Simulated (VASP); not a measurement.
# CuRh2O4: magnetic orders, part 2 of 3

Wanted: the lowest of several collinear orders of CuRh2O4. The start is a cell from a database of measured crystal structures.

VASP 6.6.1, plane waves and PAW; the level of theory is named at each step.

Still holding for the runs below: The magnetic state follows from one typed start and may not be the lowest.

So far: Set-up; Magnetic order, start order ferro.

**2. Magnetic order, start order ferro (continued)**

Level of this step: PBE, DFT+U (Cu d 6 eV, Rh d 2 eV), spin-polarised, from parallel moments; plane waves and PAW (Cu, Rh_pv, O) (VASP).

Force by atom:

```csv
atom,x (eV/Å),y (eV/Å),z (eV/Å),size
Cu1,0.000,0.000,0.000,0.000
Cu2,0.000,0.000,0.000,0.000
Rh3,0.000,0.000,0.000,0.000
Rh4,0.000,0.000,0.000,0.000
Rh5,0.000,0.000,0.000,0.000
Rh6,0.000,0.000,0.000,0.000
O7,0.000,-0.340,0.157,0.374
O8,0.340,0.000,0.157,0.374
O9,0.000,0.340,0.157,0.374
O10,-0.340,0.000,0.157,0.374
O11,0.000,0.340,-0.157,0.374
O12,0.340,0.000,-0.157,0.374
O13,0.000,-0.340,-0.157,0.374
O14,-0.340,0.000,-0.157,0.374
```

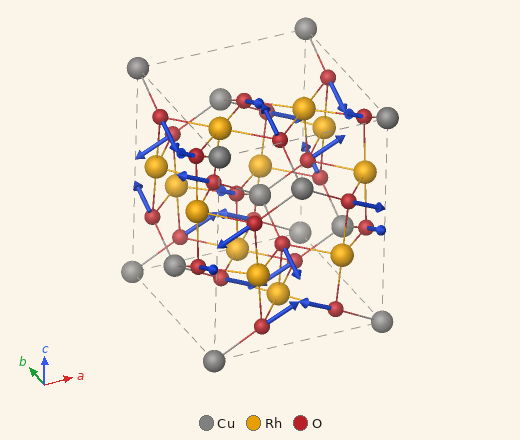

Force as arrows, the longest 0.374 eV/Å. Some periodic images of atoms are drawn too.

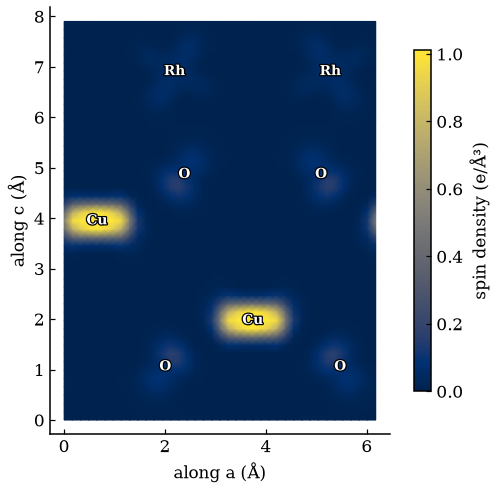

Spin density in the ac plane of the conventional cell at fractional y = 0.000, with atoms of Cu and Rh and O within 0.2 Å of it. The map starts off the cell's origin, so that atoms lie inside it.

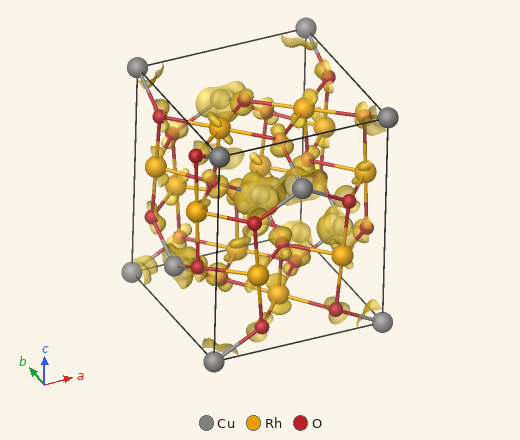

Surface of spin density = 0.048 e/Å³, which holds about 70 % of the integral of its size.

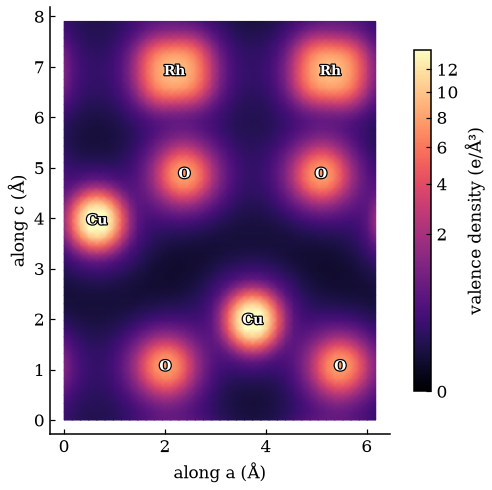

Valence density in the ac plane of the conventional cell at fractional y = 0.000, with atoms of Cu and Rh and O within 0.2 Å of it. It is the smooth field of the valence electrons, not physical close to the nuclei. The map starts off the cell's origin, so that atoms lie inside it. The colour scale is stretched toward low values.

The largest moment at the end is 0.61 μB, and the moments of the cell sum to 1.93 μB.

**3. Magnetic order, start order antiferro**

This step: PBE, DFT+U (Cu d 6 eV, Rh d 2 eV), spin-polarised, from moments of both signs; plane waves and PAW (Cu, Rh_pv, O) (VASP 6.6.1).

INCAR reads:

```
SYSTEM = CuRh2O4
PREC = Normal
ENCUT = 480
EDIFF = 1E-06
NELM = 150
ISMEAR = -1
SIGMA = 0.1
LREAL = .FALSE.
ALGO = Normal
GGA = PE
NBANDS = 87
ISPIN = 2
MAGMOM = 1 -1 1 1 -1 -1 0 0 0 0 0 0 0 0
LDAU = .TRUE.
LDAUTYPE = 2
LDAUL = 2 2 -1
LDAUU = 6 2 0
LDAUJ = 0 0 0
LDAUPRINT = 1
LASPH = .TRUE.
LMAXMIX = 4
LORBIT = 11
LWAVE = .FALSE.
LCHARG = .TRUE.
KPAR = 4
AMIX = 0.2
BMIX = 1E-04
AMIX_MAG = 0.8
BMIX_MAG = 1E-04
```

POSCAR reads:

```
CuRh2O4
1.0
   -3.0878000000      3.0878000000      3.9503000000
    3.0878000000     -3.0878000000      3.9503000000
    3.0878000000      3.0878000000     -3.9503000000
Cu Rh O
2 4 8
Direct
    0.0000000000      0.0000000000      0.0000000000
    0.7500000000      0.2500000000      0.5000000000
    0.8750000000      0.6250000000      0.2500000000
    0.3750000000      0.6250000000      0.2500000000
    0.3750000000      0.6250000000      0.7500000000
    0.3750000000      0.1250000000      0.7500000000
    0.5856000000      0.3663000000      0.2193000000
    0.1163000000      0.3970000000      0.2807000000
    0.1470000000      0.3663000000      0.7807000000
    0.1163000000      0.8356000000      0.7193000000
    0.1644000000      0.8837000000      0.2807000000
    0.6337000000      0.4144000000      0.7807000000
    0.6030000000      0.8837000000      0.7193000000
    0.6337000000      0.8530000000      0.2193000000
```

KPOINTS reads:

```
Automatic mesh
0
Gamma
6 6 6
0 0 0
```

The projector-augmented-wave data sets are Cu, Rh_pv and O (PBE family, release 64).

Started as:

```
> mpirun -np 4 vasp_std
```

The program printed:

```text
[... set-up lines as in an earlier step ...]
 entering main loop
       N       E                     dE             d eps       ncg     rms          rms(c)
DAV:   1     0.187359355850E+04    0.18736E+04   -0.64232E+04 16804   0.183E+03
DAV:   2     0.172023530187E+03   -0.17016E+04   -0.15748E+04 17114   0.567E+02
DAV:   3    -0.685912070713E+02   -0.24061E+03   -0.21726E+03 16674   0.200E+02
DAV:   4    -0.851085460345E+02   -0.16517E+02   -0.15860E+02 19416   0.572E+01
DAV:   5    -0.857359688381E+02   -0.62742E+00   -0.62416E+00 19537   0.117E+01    0.511E+01
DAV:   6    -0.759325469220E+02    0.98034E+01   -0.22122E+01 22917   0.350E+01    0.345E+01
DAV:   7    -0.756752386217E+02    0.25731E+00   -0.12629E+01 23520   0.715E+01    0.275E+01
DAV:   8    -0.754580480071E+02    0.21719E+00   -0.37442E+00 24048   0.276E+01    0.195E+01
DAV:   9    -0.770801245891E+02   -0.16221E+01   -0.55439E+00 20160   0.558E+01    0.133E+01
DAV:  10    -0.759493358689E+02    0.11308E+01   -0.36033E+00 21992   0.507E+01    0.354E+00
DAV:  11    -0.760183086750E+02   -0.68973E-01   -0.66012E-01 24640   0.127E+01    0.185E+00
DAV:  12    -0.760632771325E+02   -0.44968E-01   -0.10019E-01 24776   0.343E+00    0.121E+00
DAV:  13    -0.761102853912E+02   -0.47008E-01   -0.41329E-02 23864   0.583E+00    0.832E-01
DAV:  14    -0.761232260516E+02   -0.12941E-01   -0.28722E-02 25664   0.311E+00    0.640E-01
DAV:  15    -0.761233169209E+02   -0.90869E-04   -0.12249E-02 25080   0.129E+00    0.365E-01
DAV:  16    -0.761227045675E+02    0.61235E-03   -0.39346E-03 21264   0.237E+00    0.122E-01
DAV:  17    -0.761230037735E+02   -0.29921E-03   -0.22114E-03 24002   0.333E-01    0.976E-02
DAV:  18    -0.761229189023E+02    0.84871E-04   -0.26489E-04 24960   0.209E-01    0.547E-02
DAV:  19    -0.761229152778E+02    0.36246E-05   -0.79784E-05 22737   0.109E-01    0.226E-02
DAV:  20    -0.761229512289E+02   -0.35951E-04   -0.43535E-05 22464   0.202E-01    0.163E-02
DAV:  21    -0.761229621193E+02   -0.10890E-04   -0.20908E-05 22344   0.832E-02    0.152E-02
DAV:  22    -0.761229641293E+02   -0.20100E-05   -0.10100E-05 21856   0.955E-02    0.465E-03
DAV:  23    -0.761229649818E+02   -0.85254E-06   -0.64386E-06 14903   0.136E-02
   1 F= -.76122965E+02 E0= -.76095073E+02  d E =-.557834E-01  mag=    -0.0000
```

Wall time 4.7 min (4 MPI ranks of Intel Xeon Platinum 8488C (Sapphire Rapids), shared host); peak memory 2.9 GiB; 19 min of CPU time.

From OUTCAR (step 3):

```text
 Found     46 irreducible k-points:

   k-points           NKPTS =     46   k-points in BZ     NKDIM =     46   number of bands    NBANDS=     87

   NELECT =     130.0000    total number of electrons

atom =   1  type =  1  l = 2

 onsite density matrix

spin component  1

  0.9751  0.0000 -0.0000 -0.0000  0.0000
  0.0000  0.9805 -0.0000 -0.0000 -0.0000
 -0.0000 -0.0000  0.9732  0.0000 -0.0000
 -0.0000 -0.0000  0.0000  0.9805 -0.0000
  0.0000 -0.0000 -0.0000 -0.0000  0.9997

spin component  2

  0.9741  0.0000 -0.0000 -0.0000  0.0000
  0.0000  0.9785 -0.0000 -0.0000 -0.0001
 -0.0000 -0.0000  0.9711  0.0000 -0.0000
 -0.0000 -0.0000  0.0000  0.9785 -0.0001
  0.0000 -0.0001 -0.0000 -0.0001  0.3891

 occupancies and eigenvectors

  o =  0.3891  v =  0.0000  0.0000  0.0000  0.0000  0.0000 -0.0000 -0.0002 -0.0000 -0.0002 -1.0000      0.0000  0.0000  0.0000  0.0000  0.0000  0.0000  0.0000  0.0000  0.0000  0.0000
  o =  0.9711  v =  0.0000  0.0000  0.0000  0.0000  0.0000  0.0000  0.0001  1.0000 -0.0001 -0.0000      0.0000  0.0000  0.0000  0.0000  0.0000  0.0000  0.0000  0.0000  0.0000  0.0000
  o =  0.9732  v = -0.0000 -0.0000 -1.0000  0.0000 -0.0000  0.0000  0.0000  0.0000  0.0000  0.0000      0.0000  0.0000  0.0000  0.0000  0.0000  0.0000  0.0000  0.0000  0.0000  0.0000
  o =  0.9741  v =  0.0000  0.0000  0.0000  0.0000  0.0000 -1.0000  0.0002  0.0000 -0.0002  0.0000      0.0000  0.0000  0.0000  0.0000  0.0000  0.0000  0.0000  0.0000  0.0000  0.0000
  o =  0.9751  v =  1.0000 -0.0002 -0.0000  0.0002  0.0000  0.0000  0.0000  0.0000  0.0000  0.0000      0.0000  0.0000  0.0000  0.0000  0.0000  0.0000  0.0000  0.0000  0.0000  0.0000
  o =  0.9785  v =  0.0000  0.0000  0.0000  0.0000  0.0000 -0.0000 -0.7071  0.0000 -0.7071  0.0002      0.0000  0.0000  0.0000  0.0000  0.0000  0.0000  0.0000  0.0000  0.0000  0.0000
  o =  0.9785  v =  0.0000  0.0000  0.0000  0.0000  0.0000  0.0002  0.7071 -0.0001 -0.7071  0.0000      0.0000  0.0000  0.0000  0.0000  0.0000  0.0000  0.0000  0.0000  0.0000  0.0000
  o =  0.9805  v =  0.0000  0.7071 -0.0000  0.7071  0.0010  0.0000  0.0000  0.0000  0.0000  0.0000      0.0000  0.0000  0.0000  0.0000  0.0000  0.0000  0.0000  0.0000  0.0000  0.0000
  o =  0.9805  v = -0.0003 -0.7071  0.0001  0.7071  0.0000  0.0000  0.0000  0.0000  0.0000  0.0000      0.0000  0.0000  0.0000  0.0000  0.0000  0.0000  0.0000  0.0000  0.0000  0.0000
  o =  0.9997  v =  0.0000 -0.0007 -0.0000 -0.0007  1.0000  0.0000  0.0000  0.0000  0.0000  0.0000      0.0000  0.0000  0.0000  0.0000  0.0000  0.0000  0.0000  0.0000  0.0000  0.0000

atom =   2  type =  1  l = 2

 onsite density matrix

spin component  1

  0.9741 -0.0000 -0.0000  0.0000  0.0000
 -0.0000  0.9785  0.0000 -0.0000  0.0001
 -0.0000  0.0000  0.9711 -0.0000 -0.0000
  0.0000 -0.0000 -0.0000  0.9785  0.0001
  0.0000  0.0001 -0.0000  0.0001  0.3891

spin component  2

  0.9751 -0.0000 -0.0000  0.0000  0.0000
 -0.0000  0.9805  0.0000 -0.0000  0.0000
 -0.0000  0.0000  0.9732 -0.0000 -0.0000
  0.0000 -0.0000 -0.0000  0.9805  0.0000
  0.0000  0.0000 -0.0000  0.0000  0.9997

 occupancies and eigenvectors

  o =  0.3891  v = -0.0000 -0.0002  0.0000 -0.0002  1.0000  0.0000  0.0000  0.0000  0.0000  0.0000      0.0000  0.0000  0.0000  0.0000  0.0000  0.0000  0.0000  0.0000  0.0000  0.0000
  o =  0.9711  v = -0.0000  0.0001 -1.0000 -0.0001  0.0000  0.0000  0.0000  0.0000  0.0000  0.0000      0.0000  0.0000  0.0000  0.0000  0.0000  0.0000  0.0000  0.0000  0.0000  0.0000
  o =  0.9732  v =  0.0000  0.0000  0.0000  0.0000  0.0000 -0.0000  0.0000 -1.0000 -0.0000 -0.0000      0.0000  0.0000  0.0000  0.0000  0.0000  0.0000  0.0000  0.0000  0.0000  0.0000
  o =  0.9741  v =  1.0000  0.0002 -0.0000 -0.0002  0.0000  0.0000  0.0000  0.0000  0.0000  0.0000      0.0000  0.0000  0.0000  0.0000  0.0000  0.0000  0.0000  0.0000  0.0000  0.0000
  o =  0.9751  v =  0.0000  0.0000  0.0000  0.0000  0.0000  1.0000  0.0002 -0.0000 -0.0002 -0.0000      0.0000  0.0000  0.0000  0.0000  0.0000  0.0000  0.0000  0.0000  0.0000  0.0000
  o =  0.9785  v = -0.0000 -0.7071  0.0000 -0.7071 -0.0002  0.0000  0.0000  0.0000  0.0000  0.0000      0.0000  0.0000  0.0000  0.0000  0.0000  0.0000  0.0000  0.0000  0.0000  0.0000
  o =  0.9785  v =  0.0002 -0.7071 -0.0001  0.7071 -0.0000  0.0000  0.0000  0.0000  0.0000  0.0000      0.0000  0.0000  0.0000  0.0000  0.0000  0.0000  0.0000  0.0000  0.0000  0.0000
  o =  0.9805  v =  0.0000  0.0000  0.0000  0.0000  0.0000 -0.0000  0.7071  0.0000  0.7071 -0.0010      0.0000  0.0000  0.0000  0.0000  0.0000  0.0000  0.0000  0.0000  0.0000  0.0000
  o =  0.9805  v =  0.0000  0.0000  0.0000  0.0000  0.0000  0.0003 -0.7071 -0.0001  0.7071 -0.0000      0.0000  0.0000  0.0000  0.0000  0.0000  0.0000  0.0000  0.0000  0.0000  0.0000
  o =  0.9997  v =  0.0000  0.0000  0.0000  0.0000  0.0000 -0.0000  0.0007 -0.0000  0.0007  1.0000      0.0000  0.0000  0.0000  0.0000  0.0000  0.0000  0.0000  0.0000  0.0000  0.0000

atom =   3  type =  2  l = 2

 onsite density matrix

spin component  1

  0.4057  0.0000 -0.0000  0.0550 -0.0000
  0.0000  0.9075 -0.0508  0.0000  0.0012
 -0.0000 -0.0508  0.4134  0.0000 -0.0126
  0.0550  0.0000  0.0000  0.9124  0.0000
 -0.0000  0.0012 -0.0126  0.0000  0.9184

spin component  2

  0.4057 -0.0000 -0.0000  0.0550  0.0000
 -0.0000  0.9075 -0.0508 -0.0000  0.0012
 -0.0000 -0.0508  0.4134  0.0000 -0.0126
[...]
o =  0.9118  v =  0.0000  0.0004 -0.0872  0.9388  0.3331  0.0000  0.0000  0.0000  0.0000  0.0000      0.0000  0.0000  0.0000  0.0000  0.0000  0.0000  0.0000  0.0000  0.0000  0.0000
  o =  0.9183  v =  0.0000  0.0000  0.0000  0.0000  0.0000 -0.1068 -0.9943 -0.0001  0.0006 -0.0022      0.0000  0.0000  0.0000  0.0000  0.0000  0.0000  0.0000  0.0000  0.0000  0.0000
  o =  0.9183  v = -0.1068 -0.9943  0.0001 -0.0007  0.0032  0.0000  0.0000  0.0000  0.0000  0.0000      0.0000  0.0000  0.0000  0.0000  0.0000  0.0000  0.0000  0.0000  0.0000  0.0000
  o =  0.9196  v =  0.0000  0.0000  0.0000  0.0000  0.0000 -0.0002 -0.0023  0.0564 -0.3286  0.9428      0.0000  0.0000  0.0000  0.0000  0.0000  0.0000  0.0000  0.0000  0.0000  0.0000
  o =  0.9196  v = -0.0003 -0.0032 -0.0565  0.3292 -0.9426  0.0000  0.0000  0.0000  0.0000  0.0000      0.0000  0.0000  0.0000  0.0000  0.0000  0.0000  0.0000  0.0000  0.0000  0.0000

 E-fermi :   6.5722

 spin component 1
 k-point     1 :       0.0000    0.0000    0.0000
  band No.  band energies     occupation
    ...
     61       5.2479      1.00000
     62       5.7052      0.99983
     63       5.9513      0.99799
     64       5.9513      0.99799
     65       6.2836      0.94716
     66       6.7185      0.18807
     67       9.0343      0.00000
     68       9.0343      0.00000
     69       9.2575      0.00000
     70       9.3745      0.00000
    ...

 k-point     2 :       0.1667    0.0000   -0.0000
  band No.  band energies     occupation
    ...
     61       5.3268      1.00000
     62       5.7051      0.99983
     63       5.9108      0.99866
     64       5.9473      0.99807
     65       6.2536      0.96033
     66       6.7671      0.12465
     67       8.9487      0.00000
     68       8.9966      0.00000
     69       9.1999      0.00000
     70       9.3057      0.00000
    ...

 k-point     3 :       0.3333    0.0000    0.0000
  band No.  band energies     occupation
    ...
     61       5.4994      0.99998
     62       5.6641      0.99989
     63       5.8592      0.99920
     64       5.9089      0.99869
     65       6.1770      0.98115
     66       6.8699      0.04850
     67       8.7932      0.00000
     68       8.9205      0.00000
     69       9.0718      0.00000
     70       9.1147      0.00000
    ...

 k-point     4 :       0.5000   -0.0000    0.0000
  band No.  band energies     occupation
    ...
     61       5.5816      0.99995
     62       5.6165      0.99993
     63       5.8523      0.99925
     64       5.8564      0.99922
     65       6.1305      0.98808
     66       6.9237      0.02890
     67       8.7315      0.00000
     68       8.8921      0.00000
     69       8.9961      0.00000
     70       9.0310      0.00000
    ...

  Total        3.8973330      3.8973330      4.4590740     -0.0069916      0.0000000      0.0000000
  in kB       41.4466760     41.4466760     47.4205807     -0.0743535      0.0000000      0.0000000
  external PRESSURE =      43.4379776 kB  Pullay stress =       0.0000000 kB

 POSITION                                       TOTAL-FORCE (eV/Angst)
 -----------------------------------------------------------------------------------
      0.00000      0.00000      0.00000         0.000174      0.000174      0.000000
     -0.00000      3.08780      1.97515         0.000174      0.000174      0.000000
      0.00000      1.54390      4.93788         0.000005     -0.000048     -0.000021
      1.54390      0.00000      2.96272        -0.000048      0.000005      0.000021
      3.08780      1.54390      0.98758         0.000005     -0.000048      0.000021
      1.54390      3.08780     -0.98757        -0.000048      0.000005     -0.000021
      0.00000      1.35431      2.89399        -0.000346     -0.326480      0.146730
      1.73349      0.00000      0.91884         0.326286      0.000408      0.146733
      3.08780      1.73349     -1.05631         0.000408      0.326286      0.146733
      4.44211     -0.00000      0.91884        -0.326480     -0.000346      0.146730
      3.08780     -1.35431      3.03146         0.000408      0.326286     -0.146733
      1.73349      3.08780      1.05631         0.326286      0.000408     -0.146733
      3.08780      1.35431      3.03146        -0.000346     -0.326480     -0.146730
      1.35431     -0.00000      5.00661        -0.326480     -0.000346     -0.146730
 -----------------------------------------------------------------------------------
    total drift:                               -0.000012     -0.000012      0.000000

  FREE ENERGIE OF THE ION-ELECTRON SYSTEM (eV)
  ---------------------------------------------------
  free  energy   TOTEN  =       -76.1229649818 eV

  energy  without entropy=      -76.0671815385  energy(sigma->0) =      -76.09507326

 total charge
# of ion       s       p       d       tot
------------------------------------------
    1        0.339   0.368   9.180   9.887
    2        0.339   0.368   9.180   9.887
    3        0.328   6.309   7.065  13.702
    4        0.328   6.309   7.065  13.702
    5        0.328   6.309   7.065  13.702
    6        0.328   6.309   7.065  13.702
    7        1.560   3.424   0.000   4.984
    8        1.560   3.424   0.000   4.984
    9        1.560   3.424   0.000   4.984
   10        1.560   3.424   0.000   4.984
   11        1.560   3.424   0.000   4.984
   12        1.560   3.424   0.000   4.984
   13        1.560   3.424   0.000   4.984
   14        1.560   3.424   0.000   4.984
--------------------------------------------------
tot         14.470  53.369  46.620 114.458

 magnetization (x)
# of ion       s       p       d       tot
------------------------------------------
    1        0.001   0.010   0.618   0.628
    2       -0.001  -0.010  -0.618  -0.628
    3       -0.000  -0.000  -0.000  -0.000
    4       -0.000  -0.000  -0.000  -0.000
    5        0.000   0.000   0.000   0.000
    6        0.000   0.000   0.000   0.000
    7       -0.003  -0.035   0.000  -0.038
    8        0.003   0.035   0.000   0.038
    9       -0.003  -0.035   0.000  -0.038
   10        0.003   0.035   0.000   0.038
   11        0.003   0.035   0.000   0.038
   12       -0.003  -0.035   0.000  -0.038
   13        0.003   0.035   0.000   0.038
   14       -0.003  -0.035   0.000  -0.038
--------------------------------------------------
tot          0.000   0.000   0.000   0.000

[... 7 parts as in an earlier step ...]

[... 9 further parts left out ...]
```

The gap is read on the k-mesh alone, so it is an upper bound where the band edges lie off the mesh.

This step gave:

```yaml
electronic_cycles: 23
free_energy_toten: -76.1230 eV
energy_at_zero_smearing: -76.0951 eV
fermi_energy: 6.572 eV
metallic: no
gap_on_the_k_mesh: 0.4274 eV
least_direct_gap_on_the_k_mesh: 0.4349 eV
```

Spin moment in the PAW sphere by atom:

```csv
atom,spin moment in the PAW sphere (μB)
Cu1,0.628
Cu2,-0.628
Rh3,0.000
Rh4,0.000
Rh5,0.000
Rh6,0.000
O7,-0.038
O8,0.038
O9,-0.038
O10,0.038
O11,0.038
O12,-0.038
O13,0.038
O14,-0.038
```

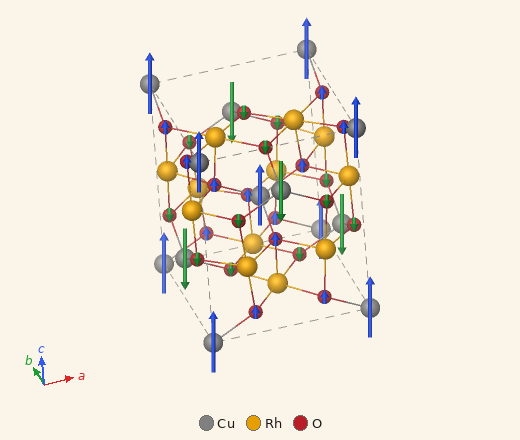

Spin moment in the PAW sphere as arrows, the longest 0.628 μB. Up and down stand for the sign. Arrows give size and sign along the axis of quantisation, drawn up and down the page. Each arrow also spans its atom, so small moments look longer than they are. The two directions have two colours. Some periodic images of atoms are drawn too.

Force by atom:

```csv
atom,x (eV/Å),y (eV/Å),z (eV/Å),size
Cu1,0.000,0.000,0.000,0.000
Cu2,0.000,0.000,0.000,0.000
Rh3,0.000,0.000,0.000,0.000
Rh4,0.000,0.000,0.000,0.000
Rh5,0.000,0.000,0.000,0.000
Rh6,0.000,0.000,0.000,0.000
O7,0.000,-0.326,0.147,0.358
O8,0.326,0.000,0.147,0.358
O9,0.000,0.326,0.147,0.358
O10,-0.326,0.000,0.147,0.358
O11,0.000,0.326,-0.147,0.358
O12,0.326,0.000,-0.147,0.358
O13,0.000,-0.326,-0.147,0.358
O14,-0.326,0.000,-0.147,0.358
```

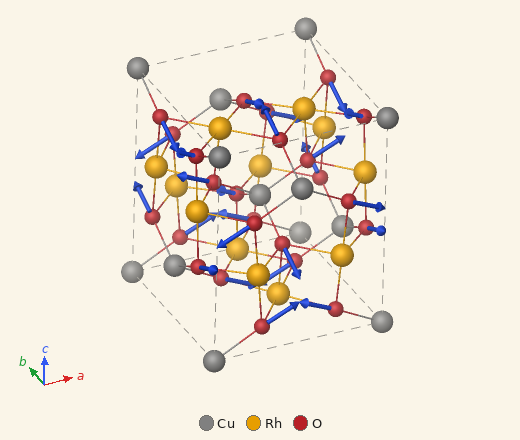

Force as arrows, the longest 0.358 eV/Å. Some periodic images of atoms are drawn too.

[end of part 2 of 3]

[Lines on the potential files, build, host, timing and source positions are cut from VASP's logs without a mark.]

[Logs are printed without paths, hosts, clocks, repeated set-up lines and the standing remarks that a program may print on its own settings, such as how far it seeks lower states.]

[Hosts, paths, dates, database ids (printed as entryN), source tags and the programs' standing remarks are cut or masked in the printed files.]

[Runs that stopped without an error message from VASP are left out.]

[In band tables of VASP the shares of atoms and orbitals are scaled to a sum of 1 inside the atoms' spheres.]
